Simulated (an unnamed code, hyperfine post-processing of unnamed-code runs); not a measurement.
# Li2MnP2O7: paramagnetic NMR shifts, part 2 of 2

Wanted: contact shifts and dipolar anisotropies of 7Li, 31P and 17O in paramagnetic Li2MnP2O7 at 340 K.

DFT, PBEsol+U, plane-wave PAW, default files, collinear spin, scalar-relativistic.

So far: The structure; Saturated spin state.

## 3. One ion reversed at a time

Above the ordering point the moments are not free: their couplings set the Weiss constant, which scales every shift. Reversing one ion measures these couplings, and shows at once how much of each shift that ion sends.

input.yaml reads:

```yaml
crystal:
  lattice:
    - [5.1260797624, 0.0, 0.0]
    - [2.5595811905, 4.4774162464, 0.0]
    - [0.0082781561, 2.6459105752, 13.0788870924]
  atoms:
    - { symbol: Mn, position: [0.0, 0.5, 0.0], spin: -4.3 }
    - { symbol: Mn, position: [0.5, 0.5, 0.5], spin: 4.3 }
    - { symbol: P, position: [0.2934483068, 0.9153010952, 0.8713557221] }
    - { symbol: P, position: [0.2084556362, 0.0846490986, 0.6287339566] }
    - { symbol: P, position: [0.7915443638, 0.9153509014, 0.3712660434] }
    - { symbol: P, position: [0.7065516932, 0.0846989048, 0.1286442779] }
    - { symbol: O, position: [0.905690868, 0.1190535284, 0.5951562812] }
    - { symbol: O, position: [0.0252017359, 0.8805928531, 0.9050992203] }
    - { symbol: O, position: [0.9747982641, 0.1194071469, 0.0949007797] }
    - { symbol: O, position: [0.094309132, 0.8809464716, 0.4048437188] }
    - { symbol: O, position: [0.211594782, 0.3832083912, 0.5987706242] }
    - { symbol: O, position: [0.594916506, 0.6169528125, 0.901084547] }
    - { symbol: O, position: [0.405083494, 0.3830471875, 0.098915453] }
    - { symbol: O, position: [0.788405218, 0.6167916088, 0.4012293758] }
    - { symbol: O, position: [0.7050929586, 0.8170531232, 0.0943687442] }
    - { symbol: O, position: [0.5225808077, 0.1829735948, 0.4055088804] }
    - { symbol: O, position: [0.4774191923, 0.8170264052, 0.5944911196] }
    - { symbol: O, position: [0.2949070414, 0.1829468768, 0.9056312558] }
    - { symbol: O, position: [0.2460044693, 1.0003488723, 0.7500506299] }
    - { symbol: O, position: [0.7539955307, -0.0003488723, 0.2499493701] }
    - { symbol: Li, position: [0.3633145268, 0.7679303359, 0.1031459879] }
    - { symbol: Li, position: [0.1316017985, 0.2323794247, 0.3968268967] }
    - { symbol: Li, position: [0.8683982015, 0.7676205753, 0.6031731033] }
    - { symbol: Li, position: [0.6366854732, 0.2320696641, 0.8968540121] }
magnetization:
  spin_polarized: true
kpoints:
  mp_grid: { grid: [5, 5, 2] }
scf:
  lower_state_search: "off"
  occupations: { method: fermi_dirac, width: 0.02 }
hamiltonian:
  xc: pbesol
  hubbard: [{ species: Mn, l: d, u_eff: 3.9 }]
output:
  efg:
    contact_densities: true
    quadrupole_moments_barn: { Mn: 0.33, O: -0.02558, Li: -0.0401 }
  forces: false
```

On the command line:

```
$ dft run input.yaml --threads 8 --pin off --max-ram 16384MiB --backend cpu --events-out ev --progress --plain --runs-dir out
```

The log of the run:

```text
[a pick of lines, long numbers rounded; other set-up, energy and force rows are left out]
[...]
atom   1  Mn V_zz =    +0.565358   η = 0.8650   by run symmetry: allowed   C_q = +4.5112 MHz
[...]
atom   2  Mn V_zz =    -0.533852   η = 0.9918   by run symmetry: allowed   C_q = -4.2598 MHz
[...]
atom   3  P  V_zz =    +5.553159   η = 0.0128   by run symmetry: allowed
[...]
atom   4  P  V_zz =    +5.550675   η = 0.0134   by run symmetry: allowed
[...]
atom   5  P  V_zz =    +5.550675   η = 0.0134   by run symmetry: allowed
[...]
atom   6  P  V_zz =    +5.553159   η = 0.0128   by run symmetry: allowed
[...]
atom   7  O  V_zz =    +8.851023   η = 0.2958   by run symmetry: allowed   C_q = -5.4745 MHz
[...]
atom   8  O  V_zz =    +8.852219   η = 0.2985   by run symmetry: allowed   C_q = -5.4753 MHz
[...]
atom   9  O  V_zz =    +8.852219   η = 0.2985   by run symmetry: allowed   C_q = -5.4753 MHz
[...]
atom  14  O  V_zz =    +8.930607   η = 0.2743   by run symmetry: allowed   C_q = -5.5238 MHz
[...]
atom  15  O  V_zz =    +8.970797   η = 0.3097   by run symmetry: allowed   C_q = -5.5486 MHz
[...]
atom  16  O  V_zz =    +8.973480   η = 0.3092   by run symmetry: allowed   C_q = -5.5503 MHz
[...]
atom  17  O  V_zz =    +8.973480   η = 0.3092   by run symmetry: allowed   C_q = -5.5503 MHz
[...]
atom  18  O  V_zz =    +8.970797   η = 0.3097   by run symmetry: allowed   C_q = -5.5486 MHz
[...]
atom  19  O  V_zz =   +15.401136   η = 0.0066   by run symmetry: allowed   C_q = -9.5259 MHz
[...]
atom  20  O  V_zz =   +15.401136   η = 0.0066   by run symmetry: allowed   C_q = -9.5259 MHz
[...]
atom  21  Li V_zz =    +0.345383   η = 0.0409   by run symmetry: allowed   C_q = -0.3349 MHz
[...]
atom  22  Li V_zz =    +0.345437   η = 0.0385   by run symmetry: allowed   C_q = -0.3349 MHz
[...]
atom  23  Li V_zz =    +0.345437   η = 0.0385   by run symmetry: allowed   C_q = -0.3349 MHz
[...]
atom  24  Li V_zz =    +0.345383   η = 0.0409   by run symmetry: allowed   C_q = -0.3349 MHz
[...]
Occupation matrices written to <dir>
```

Run time: 28 s. Hardware: 8 threads of Arm Neoverse V1, shared host; peak memory 2.5 GiB; 3.5 min of CPU time.

The parallel state has -19377.1552 eV at zero smearing. Each flip reverses one ion with all its periodic images. It gives an energy and, by half the change of the contact field, the share of that set of ions in each shift at 340 K (ppm; atoms of one site can get unlike shares):

```tsv
atom reversed	energy (eV)	change (meV)	Li(1)	Li(2)	P	O(1)	O(2)	O(3)	O(4)
Mn1	-19377.1556	-0.4	56	0.4	393 / 11000	42 / 13700	41 / 13800	39 / 13600	2290
Mn2	-19377.1556	-0.4	0.4	55	392 / 11000	42 / 13700	40 / 13700	39 / 13600	2290
```

In mean-field theory Θ = ΔE (S + 1) / (6 S k_B), as a plain mean over the flips, not weighted by how often each ion occurs: Θ = -1 K. Couplings between an ion and its own images are missing, and in this cell images lie no farther than 1.2 times the shortest distance between magnetic ions, so couplings that may matter are lost and this Θ is not relied on. Θ = 0 is used for the shifts.

## 4. Cost against result

Spin transfer to the ligands hangs on how far the functional delocalises the open shell, so other levels show how much the fields depend on it.

Contact fields (T) with all moments parallel; times on 8 threads of Arm Neoverse V1, shared host. Each level takes the cutoff that its files ask for.

```tsv
level	moment (μB)	time	Li(1)	Li(2)	P	O(1)	O(2)	O(3)
PBEsol +U Mn 3.9 eV	10.00	42 s	0.0123	0.0121	2.47	2.99	2.99	2.96
r2SCAN	10.00	56 s	0.00806	0.00786	2.96	4.17	4.18	4.16
r2SCAN +U Mn 2 eV	10.00	55 s	0.00511	0.00494	2.61	3.72	3.73	3.71
```

## 5. Scaling to the paramagnet

The shift is δ = B · g μB (S + 1) / (3 k_B (T − Θ)) with g = 2; at 340 K and Θ = 0 K one tesla gives 4610 ppm. The anisotropy is a sum over point dipoles on the Mn ions, scaled alike; on atoms bound to Mn, spin in their own p shell adds an anisotropy that this leaves out.

```tsv
site	nucleus	δ_iso (ppm)	reduced anisotropy (ppm)	asymmetry
Li(1)	7Li	57	-745	0.10
Li(2)	7Li	56	-744	0.11
P	31P	11400	-284	0.20
O(1)	17O	13800	3680	0.04
O(2)	17O	13800	3630	0.06
O(3)	17O	13600	3790	0.04
O(4)	17O	4580	749	0.07
```

The reduced anisotropy is δ_zz − δ_iso, with zz the principal value farthest from δ_iso. The Weiss constant adds its own doubt: exchange couplings from semilocal functionals with a U can miss even their sign, and a Θ lower by 100 K would lower every shift by 23 %.

7Li MAS at 7.05 T (116.7 MHz), 20 kHz, 340 K; contact and dipolar shift alone, no orbital or quadrupolar part; lines under 1.5 % of the strongest are left out. NMR lines, with heights relative to the strongest:

```tsv
position (ppm)	label	intensity
-801.3	Li(2) -5	3.4
-800.5	Li(1) -5	3.4
-629.8	Li(2) -4	12
-629.1	Li(1) -4	12
-458.4	Li(2) -3	24
-457.6	Li(1) -3	24
-287.0	Li(2) -2	50
-286.2	Li(1) -2	50
-115.6	Li(2) -1	15
-114.8	Li(1) -1	15
55.9	Li(2) centre	47
56.7	Li(1) centre	47
227.3	Li(2) +1	100
228.1	Li(1) +1	100
398.7	Li(2) +2	60
399.5	Li(1) +2	60
570.2	Li(2) +3	10
570.9	Li(1) +3	10
741.6	Li(2) +4	2.0
742.4	Li(1) +4	2.0
```

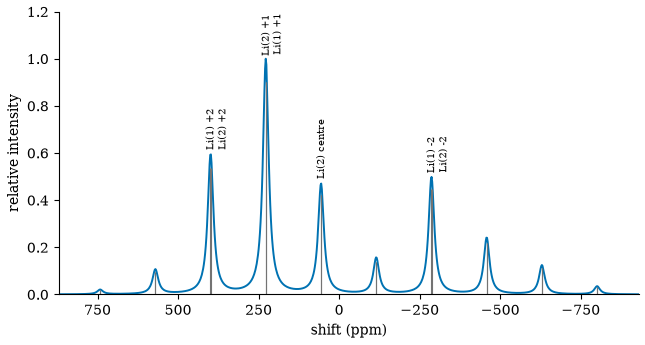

The NMR spectrum, broadened with Lorentzians of width 21 ppm; bars mark the lines.

31P MAS at 7.05 T (121.6 MHz), 20 kHz, 340 K; contact and dipolar shift alone, no orbital or quadrupolar part; lines under 1.5 % of the strongest are left out. Lines of the NMR spectrum (strongest = 100):

```tsv
position (ppm)	label	intensity
11071.7	P -2	7.1
11236.1	P -1	18
11400.6	P centre	100
11565.0	P +1	29
11729.5	P +2	2.2
```

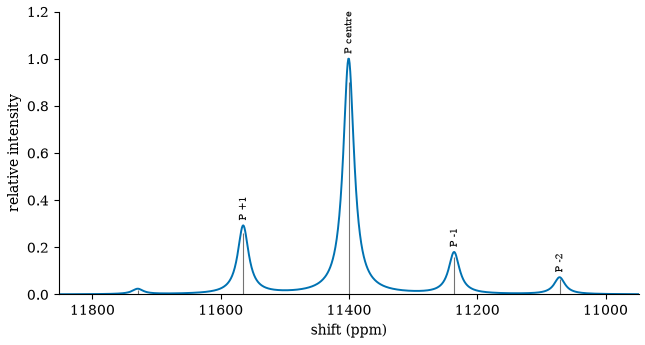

The NMR spectrum, broadened with Lorentzians of width 21 ppm; bars mark the lines.

## 6. Outcome

```json
{
  "spin of Mn": "2.50",
  "Weiss constant, mean field (rough, not used)": "-1 K",
  "7Li contact shift at 340 K, Θ = 0 K": "57, 56 ppm",
  "31P contact shift at 340 K, Θ = 0 K": "11400 ppm",
  "17O contact shift at 340 K, Θ = 0 K": "13800, 13800, 13600, 4580 ppm"
}
```

**Reading.** At 340 K the Mn moments shift 7Li on Li(1) by 57 ppm, 7Li on Li(2) by 56 ppm, 31P on P by 11400 ppm, 17O on O(1) by 13800 ppm, 17O on O(2) by 13800 ppm and 17O on O(3) by 13600 ppm, scaled with a pure Curie law. No measured Weiss constant is at hand, and the one from single flips is too rough to scale with, so the shifts are given for a pure Curie law; each 30 K of Θ would move them by about 9 %. Over the levels shown that keep the moment, the field at Li(1) runs from 0.00511 T (r2SCAN +U Mn 2 eV) to 0.0123 T (PBEsol +U Mn 3.9 eV). 1 further run of this session (trial settings, or flips that did not finish) is not shown. All this holds only well above the ordering temperature and the strongest exchange, neither of which is computed. The orbital (chemical) shift and the pseudocontact shift from g anisotropy are not included. For anions bound to the magnetic ion the point-dipole anisotropy lacks the spin in their own p orbitals, and their lines are broad and relax fast. The dipole sum is for a spherical crystallite; bulk susceptibility, which broadens real lines, and quadrupolar couplings are left out.

[Logs are printed without paths, hosts, clocks, repeated set-up lines and the standing remarks that a program may print on its own settings, such as how far it seeks lower states.]

[Hosts, paths, dates, database ids (printed as entryN), source tags and the programs' standing remarks are cut or masked in the printed files.]
